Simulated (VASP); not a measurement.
# In2Ni3S2 with r2SCAN: from relaxation to properties

Aim: relax In2Ni3S2 with r2SCAN, compute its properties on that cell and hold them against experiment. The steps: relaxing cell and atoms (r2SCAN), single point with fields (r2SCAN), band structure (r2SCAN), total and projected DOS (r2SCAN), zone-centre phonons (r2SCAN), optical spectrum (r2SCAN), volume scan with r2SCAN, fit for r2SCAN and self-consistent run (r2SCAN), changed input. The start is a computed cell from the Materials Project.

Main program and level: VASP 6.6.1; r2SCAN, spin-polarised from a ferromagnetic start; plane waves and PAW (In_d, Ni, S).

The experiments to compare with:

For Ni3In2S2, shandite (Bridgman-type melt-grown crystal, 300 K), “Quantum Linear Magnetoresistance and Fermi Liquid Behavior in Kagome Metal Ni3In2S2” (2024, arxiv:2402.10096) gives, by X-ray diffraction, refined: lattice constant a (a = b, hexagonal setting) 5.37 Å [room-temperature value]; lattice constant c (c, hexagonal setting) 13.53 Å [room-temperature value].

This is a report of a sequence of runs, with most program output left out.

## Step 1: Starting point

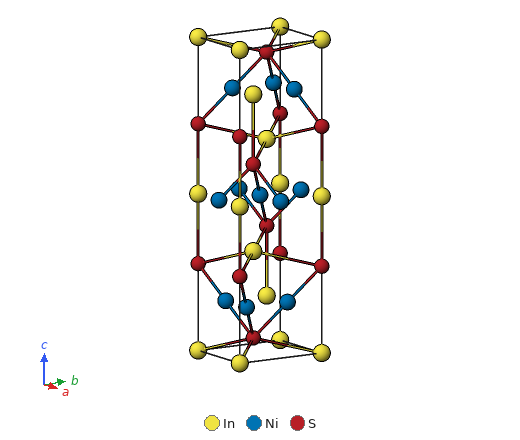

Start, viewed slightly off an axis; indium yellow, nickel blue, sulfur red. This picture shows the conventional cell, with its axes. Bonds to atoms that aren't drawn are left out. Some periodic images of atoms are drawn too.

## Step 2: Relaxing cell and atoms (r2SCAN)

Properties are meant for the cell that this level of theory prefers, so cell and atoms are relaxed first (ISIF = 3) until forces and stress are small; EDIFFG sets the threshold. r2SCAN adds the kinetic-energy density, costs more than a GGA and is run with LASPH.

Contents of INCAR:

```
SYSTEM = In2Ni3S2
PREC = Accurate
ENCUT = 400
EDIFF = 1E-06
NELM = 100
ISMEAR = 0
SIGMA = 0.05
LREAL = .FALSE.
ALGO = Normal
METAGGA = R2SCAN
LASPH = .TRUE.
NBANDS = 47
ISPIN = 2
MAGMOM = 0 0 1 1 1 0 0
LMAXMIX = 4
LORBIT = 11
LWAVE = .FALSE.
LCHARG = .FALSE.
KPAR = 4
IBRION = 2
NSW = 60
ISIF = 3
EDIFFG = -0.01
```

Contents of POSCAR:

```
In2Ni3S2
1.0
    2.6888421947      1.5524037649      4.4940345138
   -2.6888421947      1.5524037649      4.4940345138
    0.0000000000     -3.1048075299      4.4940345138
In Ni S
2 3 2
Direct
    0.5000000000      0.5000000000      0.5000000000
    0.0000000000      0.0000000000      0.0000000000
    0.5000000000      0.0000000000      0.0000000000
    0.0000000000      0.5000000000      0.0000000000
    0.0000000000      0.0000000000      0.5000000000
    0.7230808100      0.7230808100      0.7230808100
    0.2769191900      0.2769191900      0.2769191900
```

Contents of KPOINTS:

```
Automatic mesh
0
Gamma
5 5 5
0 0 0
```

PAW data sets: In_d, Ni and S (PBE family, release 64).

The run is started by

```sh
$ mpirun -np 4 vasp_std
```

The job ended after 3.2 min (4 MPI ranks of Intel Xeon 6975P-C (Granite Rapids), shared host; peak memory 1.3 GiB; 13 min of CPU time).

The moments of the start collapse, so the state is non-magnetic; other starts or orders were not tried. The k-mesh is coarse for a metal. The PAW data sets were made with PBE, which is usual practice but a small mismatch for other functionals. The run keeps the 12 symmetry operations of its start, so it cannot find a distortion of lower symmetry.

The steps of the relaxation:

```tsv
step	energy less that of the first step (eV)	largest force (eV/Å)	pressure (GPa)	volume (Å³)
1	0.0000	0.0280	-0.11	112.55
2	-0.0004	0.0077	0.15	112.37
3	-0.0004	0.0159	0.23	112.34
4	-0.0006	0.0040	0.07	112.42
5	-0.0006	0.0009	0.07	112.45
```

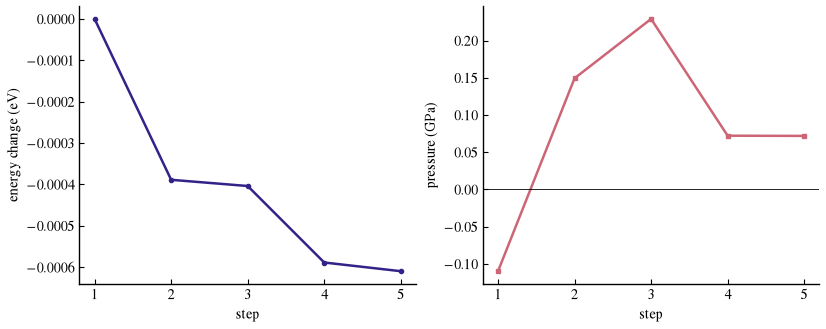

Energy and pressure along the relaxation.

```tsv
conventional cell, symmetrised	before	after	change
a (Å)	5.378	5.367	-0.2 %
b (Å)	5.378	5.367	-0.2 %
c (Å)	13.482	13.524	+0.3 %
volume (Å³/atom)	16.08	16.06	-0.1 %
```

The relaxed structure:

```cif
data_structure
_symmetry_space_group_name_H-M 'P 1'
_symmetry_Int_Tables_number 1
_cell_length_a 5.4701
_cell_length_b 5.4701
_cell_length_c 5.4701
_cell_angle_alpha 58.756
_cell_angle_beta 58.756
_cell_angle_gamma 58.756
_cell_volume 112.45
loop_
_atom_site_label
_atom_site_type_symbol
_atom_site_fract_x
_atom_site_fract_y
_atom_site_fract_z
_atom_site_occupancy
In1 In 0.50000 0.50000 0.50000 1
In2 In 0.00000 0.00000 0.00000 1
Ni3 Ni 0.50000 0.00000 0.00000 1
Ni4 Ni 0.00000 0.50000 0.00000 1
Ni5 Ni 0.00000 0.00000 0.50000 1
S6 S 0.72323 0.72323 0.72323 1
S7 S 0.27677 0.27677 0.27677 1
```

Numbers from this step:

* electrons: 68
* bands: 47
* irreducible k-points: 19
* symmetry operations: 12
* free energy (TOTEN): -100.4687 eV
* energy at zero smearing: -100.4670 eV
* Fermi energy: 8.568 eV
* pressure: 0.07193 GPa
* moment of the cell, from the last line of the log: -0.0177 μB
* metallic: yes
* SCF cycles over all ionic steps: 42

Spin moment in the PAW sphere by atom:

```tsv
atom	spin moment in the PAW sphere (μB)
In1	-0.0010
In2	0.0000
Ni3	-0.0050
Ni4	-0.0050
Ni5	-0.0050
S6	-0.0010
S7	-0.0010
```

It ends with a largest force of 0.001 eV/Å and a pressure of 0.07 GPa.

## Step 3: Single point with fields (r2SCAN)

A single point on the relaxed cell gives a clean self-consistent state, with density, ELF and potential written out.

INCAR, as its differences from that of step 2:

```diff
@@ -17,7 +17,5 @@
 LWAVE = .FALSE.
-LCHARG = .FALSE.
-KPAR = 4
-IBRION = 2
-NSW = 60
-ISIF = 3
-EDIFFG = -0.01
+LCHARG = .TRUE.
+ISIF = 2
+LELF = .TRUE.
+LVHAR = .TRUE.
```

Contents of POSCAR:

```
In2Ni3S2
1.0
    2.6834503590      1.5492907871      4.5078474732
   -2.6834503590      1.5492907871      4.5078474732
    0.0000000000     -3.0985815743      4.5078474732
In Ni S
2 3 2
Direct
    0.5000000000      0.5000000000      0.5000000000
    0.0000000000      0.0000000000      0.0000000000
    0.5000000000      0.0000000000      0.0000000000
    0.0000000000      0.5000000000      0.0000000000
    0.0000000000      0.0000000000      0.5000000000
    0.7232349648      0.7232349648      0.7232349648
    0.2767650352      0.2767650352      0.2767650352
```

KPOINTS is that of step 2.

The run is started by

```sh
$ mpirun -np 4 vasp_std
```

Elapsed: 67 s, on 4 MPI ranks; peak memory 0.71 GiB; 4.4 min of CPU time.

With spin, VASP writes an ELF for each channel.

Numbers from this step:

```yaml
scf_cycles: 17
bands: 48
free_energy_toten: -100.4686 eV
energy_at_zero_smearing: -100.4669 eV
pressure: 0.02115 GPa
moment_of_the_cell_from_the_last_line_of_the_log: -0.0182 μB
```

Valence electrons inside each PAW sphere by angular momentum. Sphere charges, by row:

```tsv
atom	s (e)	p (e)	d (e)	tot (e)
In1	0.922	0.624	9.885	11.43
In2	0.9	0.581	9.885	11.37
Ni3	0.456	0.564	8.484	9.503
Ni4	0.456	0.564	8.484	9.503
Ni5	0.456	0.564	8.484	9.503
S6	1.331	2.382	0	3.713
S7	1.331	2.382	0	3.713
```

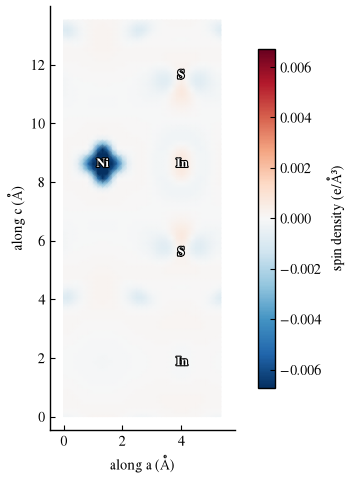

Spin density in the ac plane of the conventional cell at fractional y = 0.000, with atoms of In and Ni and S within 0.2 Å of it. The map starts off the cell's origin, so that atoms lie inside it.

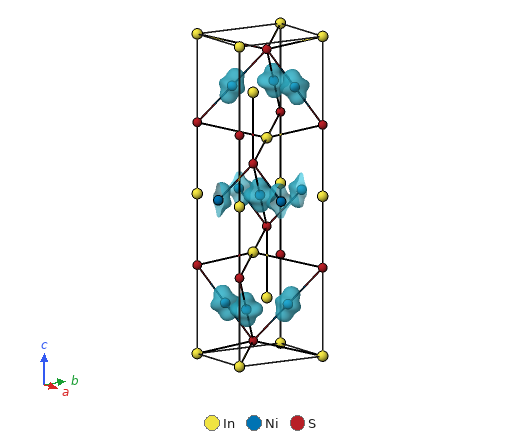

Surface of spin density = −0.002 e/Å³, which holds about 50 % of the integral of its size. Bonds to atoms that aren't drawn are left out.

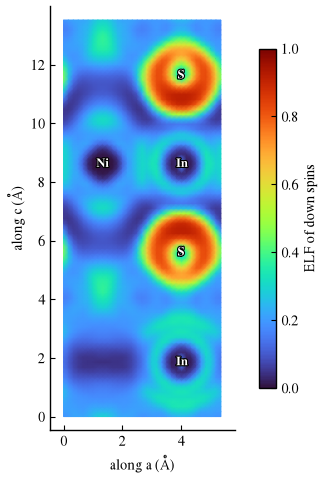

ELF of down spins in the ac plane of the conventional cell at fractional y = 0.000, with atoms of In and Ni and S within 0.2 Å of it. It is the smooth field of the valence electrons, not physical close to the nuclei. The map starts off the cell's origin, so that atoms lie inside it.

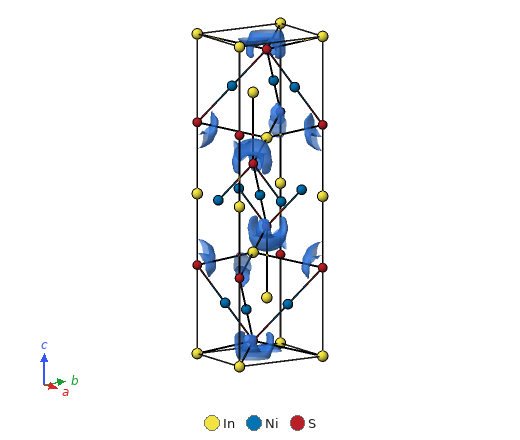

Surface of ELF of down spins = 0.84. Bonds to atoms that aren't drawn are left out.

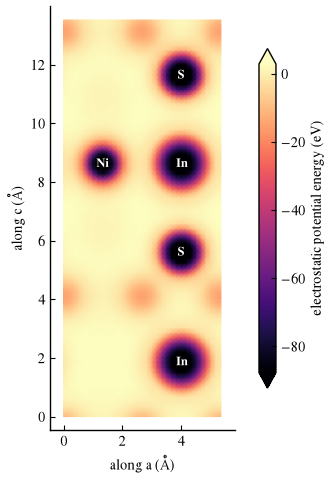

Electrostatic potential energy in the ac plane of the conventional cell at fractional y = 0.000, with atoms of In and Ni and S within 0.2 Å of it. With pseudopotentials it is smooth inside the atoms' cores, unlike the true potential. The map starts off the cell's origin, so that atoms lie inside it.

In this run the pressure is 0.02 GPa, small enough to go on.

## Step 4: Band structure (r2SCAN)

Levels along the symmetry lines show where the bands peak and cross; KPOINTS_OPT computes them in the converged potential.

INCAR, as its differences from that of step 3:

```diff
@@ -11,3 +11,3 @@
 LASPH = .TRUE.
-NBANDS = 47
+NBANDS = 58
 ISPIN = 2
@@ -17,5 +17,3 @@
 LWAVE = .FALSE.
-LCHARG = .TRUE.
-ISIF = 2
-LELF = .TRUE.
-LVHAR = .TRUE.
+LCHARG = .FALSE.
+KPAR = 4
```

POSCAR is that of step 3.

KPOINTS is that of step 3.

Contents of KPOINTS_OPT:

```
Line mode
12
Line-mode
Reciprocal
  0.00000000   0.00000000   0.00000000 GAMMA
  0.50000000   0.00000000   0.00000000 L

  0.50000000   0.00000000   0.00000000 L
  0.50000000   0.24541406  -0.24541406 B1

  0.75458594   0.50000000   0.24541406 B
  0.50000000   0.50000000   0.50000000 Z

  0.50000000   0.50000000   0.50000000 Z
  0.00000000   0.00000000   0.00000000 GAMMA

  0.00000000   0.00000000   0.00000000 GAMMA
  0.37270703   0.00000000  -0.37270703 X

  0.62729297   0.37270703   0.00000000 Q
  0.50000000   0.50000000   0.00000000 F

  0.50000000   0.50000000   0.00000000 F
  0.62729297   0.62729297   0.24541406 P1

  0.62729297   0.62729297   0.24541406 P1
  0.50000000   0.50000000   0.50000000 Z

  0.50000000   0.00000000   0.00000000 L
  0.75458594   0.37270703   0.37270703 P
```

The run is started by

```sh
$ mpirun -np 4 vasp_std
```

It took 4.7 min on 4 MPI ranks; peak memory 1.6 GiB; 19 min of CPU time.

Spin-orbit coupling is off here; with elements this heavy it splits and shifts levels by tenths of an eV or more.

This step gave:

| Quantity | Value |
| --- | --- |
| bands | 58 |
| pressure | 0.02350 GPa |
| moment of the cell, from the last line of the log | -0.0178 μB |

Spin up. The electronic bands at the labelled points (eV, zero at the Fermi level; # counts the bands kept):

```tsv
point	#19	#20	#21	#22	#23	#24	#25	#26
Γ	-1.68	-1.43	-1.43	-0.82	-0.38	-0.38	0.58	0.62
L	-1.48	-1.44	-0.33	-0.33	0.91	0.91	1.96	2.92
B1	-1.40	-1.38	-1.20	-0.05	-0.01	2.07	2.53	3.56
jump to B	-1.40	-1.38	-1.20	-0.05	-0.01	2.07	2.53	3.56
Z	-1.45	-0.82	-0.19	-0.19	0.38	0.38	2.13	3.99
Γ	-1.68	-1.43	-1.43	-0.82	-0.38	-0.38	0.58	0.62
X	-1.39	-1.30	-1.17	-0.42	0.54	2.03	2.47	2.64
jump to Q	-1.39	-1.30	-1.17	-0.42	0.54	2.03	2.47	2.64
F	-1.51	-1.19	-1.14	-0.77	1.04	1.39	2.67	3.23
P1	-1.44	-1.34	-1.05	-0.52	0.61	2.15	2.28	2.68
Z	-1.45	-0.82	-0.19	-0.19	0.38	0.38	2.13	3.99
jump to L	-1.48	-1.44	-0.33	-0.33	0.91	0.91	1.96	2.92
P	-1.44	-1.34	-1.05	-0.52	0.61	2.15	2.28	2.68
```

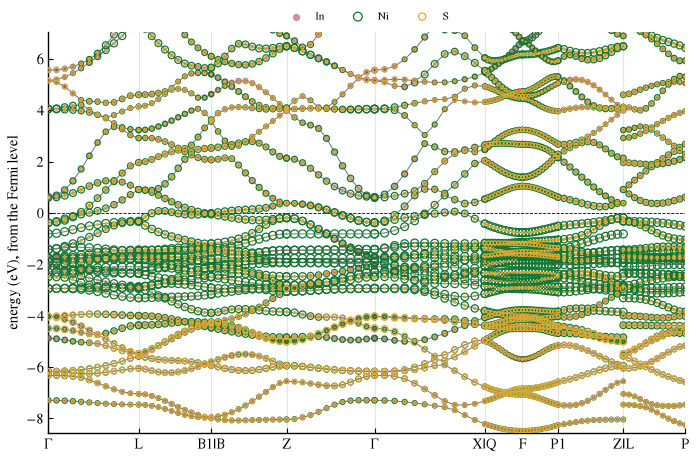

Electronic bands along the path; dots are coloured as in the legend, and their area grows with the weight.

Spin down. Electronic bands along the path, in eV, zero at the Fermi level; # counts the bands kept:

```tsv
point	#19	#20	#21	#22	#23	#24	#25	#26
Γ	-1.68	-1.43	-1.43	-0.82	-0.39	-0.39	0.58	0.61
L	-1.49	-1.44	-0.34	-0.34	0.90	0.91	1.95	2.91
B1	-1.41	-1.39	-1.20	-0.06	-0.02	2.06	2.52	3.56
jump to B	-1.41	-1.39	-1.20	-0.06	-0.02	2.06	2.52	3.56
Z	-1.46	-0.82	-0.20	-0.20	0.38	0.38	2.13	3.99
Γ	-1.68	-1.43	-1.43	-0.82	-0.39	-0.39	0.58	0.61
X	-1.40	-1.31	-1.17	-0.43	0.53	2.03	2.47	2.64
jump to Q	-1.40	-1.31	-1.17	-0.43	0.53	2.03	2.47	2.64
F	-1.51	-1.19	-1.15	-0.78	1.03	1.39	2.67	3.23
P1	-1.44	-1.35	-1.05	-0.53	0.60	2.15	2.28	2.67
Z	-1.46	-0.82	-0.20	-0.20	0.38	0.38	2.13	3.99
jump to L	-1.49	-1.44	-0.34	-0.34	0.90	0.91	1.95	2.91
P	-1.44	-1.35	-1.05	-0.53	0.60	2.15	2.28	2.67
```

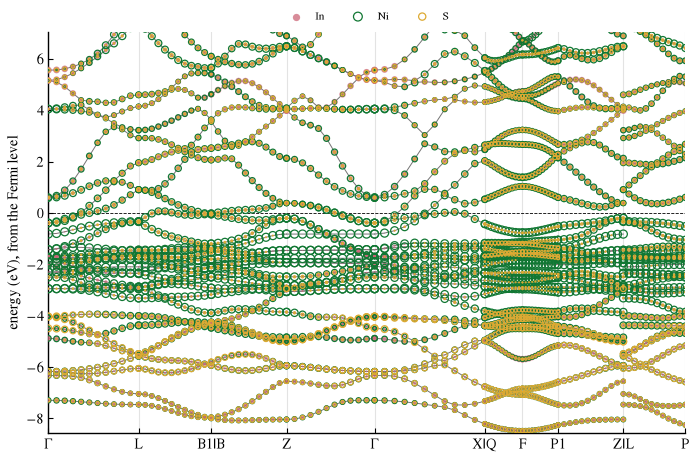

Electronic bands along the path; dots are coloured as in the legend, and their area grows with the weight.

There is no gap at this level.

## Step 5: Total and projected DOS (r2SCAN)

Here the states are counted by energy and projected on the atoms. The mesh is finer than in the run before.

INCAR, as its differences from that of step 4:

```diff
@@ -5,3 +5,3 @@
 NELM = 100
-ISMEAR = 0
+ISMEAR = -5
 SIGMA = 0.05
@@ -19 +19,2 @@
 KPAR = 4
+NEDOS = 2001
```

POSCAR is that of step 4.

Contents of KPOINTS:

```
Automatic mesh
0
Gamma
8 8 8
0 0 0
```

The run is started by

```sh
$ mpirun -np 4 vasp_std
```

It took 4.5 min on 4 MPI ranks; peak memory 2.2 GiB.

With tetrahedra the forces and stress of a metal are not exact derivatives of the energy.

Numbers from this step:

| Quantity | Value |
| --- | --- |
| SCF cycles | 19 |
| irreducible k-points | 65 |
| free energy (TOTEN) | -100.4622 eV |
| Fermi energy | 8.488 eV |
| pressure | -0.01361 GPa |
| moment of the cell, from the last line of the log | 0 μB |
| DOS at the Fermi level | 2.686 states/eV/cell |

The density of states has structure finer than the step of the table below, so its rows give means over 1 eV, whole bins alone (the curve runs from -12.0 to 6.54 eV). Peaks (eV: height): total -2.9: 17.1, -2.2: 15.9, -1.7: 23.5, -1.4: 17.0; Ni d -2.9: 13.5, -2.0: 12.9, -1.7: 19.8, -1.4: 14.0; S p -6.2: 1.31, -4.7: 1.51, -4.3: 1.86, -4.0: 3.46; In p -2.9: 0.806, 3.0: 0.739, 4.2: 1.44, 5.0: 1.32; Ni p -4.6: 0.434, -4.3: 0.626, -4.0: 0.957, -1.0: 0.354.

States under -12.0 eV and over 6.5 eV are left out; both spin channels agree and are summed. Table of density of states by energy, zero at the Fermi level; means over each step; values in states/eV/cell:

```tsv
energy (eV)	total	Ni d	S p	In p	Ni p	In s	Ni s
-9	0	0	0	0	0	0	0
-8	1.80	0.0670	0.246	0.0209	0.0834	0.442	0.203
-7	2.46	0.251	0.478	0.0646	0.111	0.379	0.234
-6	2.75	0.512	0.779	0.0982	0.0991	0.0390	0.264
-5	4.52	1.17	1.03	0.104	0.257	0.444	0.160
-4	5.12	1.83	1.22	0.117	0.368	0.250	0.0597
-3	7.04	5.23	0.140	0.391	0.148	0.0580	0.0922
-2	12.2	10.1	0.382	0.233	0.197	0.0381	0.0581
-1	6.52	5.07	0.363	0.119	0.186	0.0821	0.0297
0	2.98	1.80	0.270	0.109	0.0861	0.185	0.0570
1	1.94	0.785	0.229	0.144	0.101	0.187	0.0325
2	2.62	0.835	0.302	0.361	0.158	0.0766	0.0478
3	2.30	0.511	0.227	0.453	0.134	0.0835	0.0709
4	2.96	0.461	0.296	0.646	0.126	0.0826	0.171
5	3.20	0.390	0.237	0.871	0.142	0.0628	0.198
6	2.35	0.163	0.114	0.258	0.143	0.0498	0.458
```

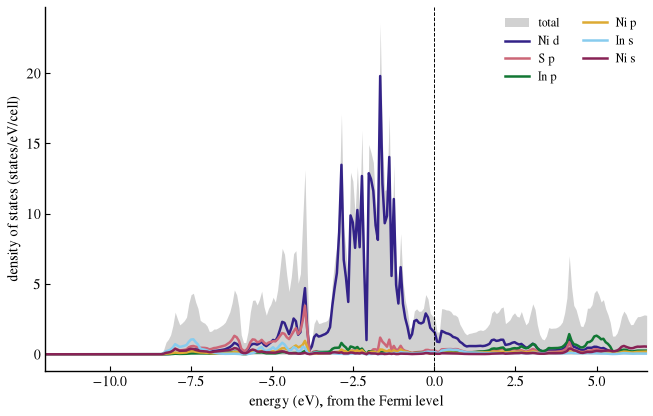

Density of states, plotted against energy.

The finer mesh and the other smearing move the Fermi level by -0.08 eV from the 5×5×5 run, one measure of the sampling error in the zero of the bands above. Of the states within 0.3 eV of the Fermi level, the largest shares in the PAW spheres are Ni d 60 %, S p 9 % and In s 6 %. The rest lies in smaller channels or between the spheres.

## Step 6: Zone-centre phonons (r2SCAN)

Zone-centre modes test whether the atoms sit at a minimum within this cell. IBRION = 6 takes the force constants from differences of forces between displaced cells, so the forces must be tight.

Contents of INCAR:

```
SYSTEM = In2Ni3S2
PREC = Accurate
ENCUT = 400
EDIFF = 1E-08
NELM = 100
ISMEAR = 1
SIGMA = 0.2
LREAL = .FALSE.
ALGO = Normal
METAGGA = R2SCAN
LASPH = .TRUE.
NBANDS = 47
ISPIN = 2
MAGMOM = 0 0 1 1 1 0 0
LMAXMIX = 4
LORBIT = 11
LWAVE = .FALSE.
LCHARG = .FALSE.
KPAR = 4
IBRION = 6
NFREE = 2
POTIM = 0.015
ISIF = 2
NSW = 1
```

POSCAR is that of step 5.

Contents of KPOINTS:

```
Automatic mesh
0
Gamma
7 7 7
0 0 0
```

The run is started by

```sh
$ mpirun -np 4 vasp_std
```

Wall time 72 min (4 MPI ranks); peak memory 5.9 GiB; 4.3 h of CPU time.

The magnetic state follows from one typed start and may not be the lowest. The last energy, forces, stress and levels in OUTCAR belong to the last displaced cell, not to the cell of POSCAR.

This step gave:

```
bands                     : 47
irreducible k-points      : 44
pressure of the cell      : -0.04543 GPa
largest force of the cell : 0.01327 eV/Å
```

The modes at Γ (shares of kinetic energy by element, %):

```tsv
mode	frequency (cm⁻¹)	symmetry	In %	Ni %	S %
1	-2.5	acoustic	48	39	13
2	-2.5	acoustic	48	39	13
3	-1.4	acoustic	47	39	14
4	58.8	A2u	85	12	3
5	82.3	Eu	86	12	2
6	82.3	Eu	86	12	2
7	130.5	Eu	44	33	22
8	130.5	Eu	44	33	22
9	134.7	A1u	0	100	0
10	137.6	Eu	2	88	10
11	137.6	Eu	2	88	10
12	154.4	A2u	60	23	18
13	215.1	Eu	20	76	4
14	215.1	Eu	20	76	4
15	230.5	A2u	8	80	12
16	298.8	Eg	0	0	100
17	298.8	Eg	0	0	100
18	367.1	Eu	0	52	48
19	367.1	Eu	0	52	48
20	387.3	A1g	0	0	100
21	406.3	A2u	0	46	54
```

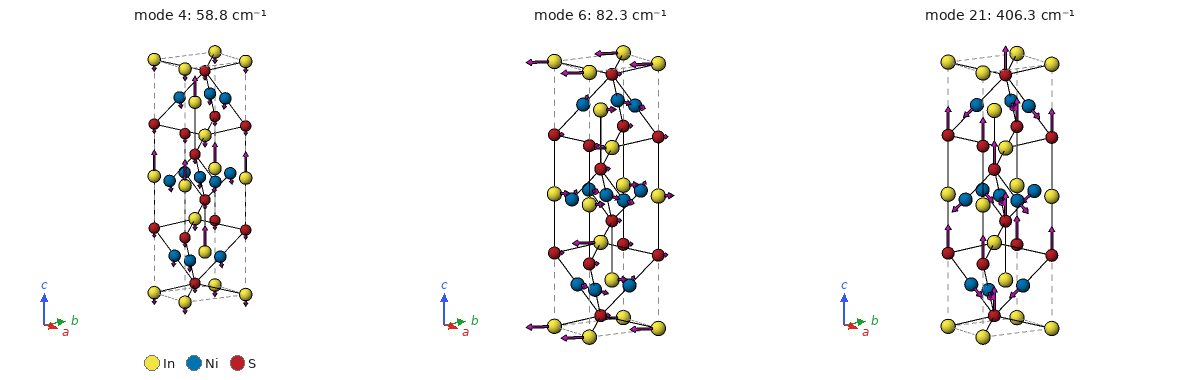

Displacement patterns of modes 4, 6 and 21 at Γ; arrows are exaggerated. Bonds to atoms that aren't drawn are left out. Some periodic images of atoms are drawn too.

The three acoustic modes lie within 2.5 cm⁻¹ of zero, and all others are real. By the characters of their eigenvectors the optical modes sort into (cm⁻¹) Raman active: Eg 299, A1g 387; infrared active: A2u 59, Eu 82, Eu 131, Eu 138, A2u 154, Eu 215, A2u 230, Eu 367, A2u 406; silent: A1u 135. With a centre of inversion no mode is active in both.

(Part 1 of 2 ends here.)

[Lines on the potential files, build, host, timing and source positions are cut from VASP's logs without a mark.]

[Logs are printed without paths, hosts, clocks, repeated set-up lines and the standing remarks that a program may print on its own settings, such as how far it seeks lower states.]

[Hosts, paths, dates, database ids (printed as entryN), source tags and the programs' standing remarks are cut or masked in the printed files.]

[A measured line is paired with the nearest computed mode of its activity, which favours agreement.]

[In band tables of VASP the shares of atoms and orbitals are scaled to a sum of 1 inside the atoms' spheres.]
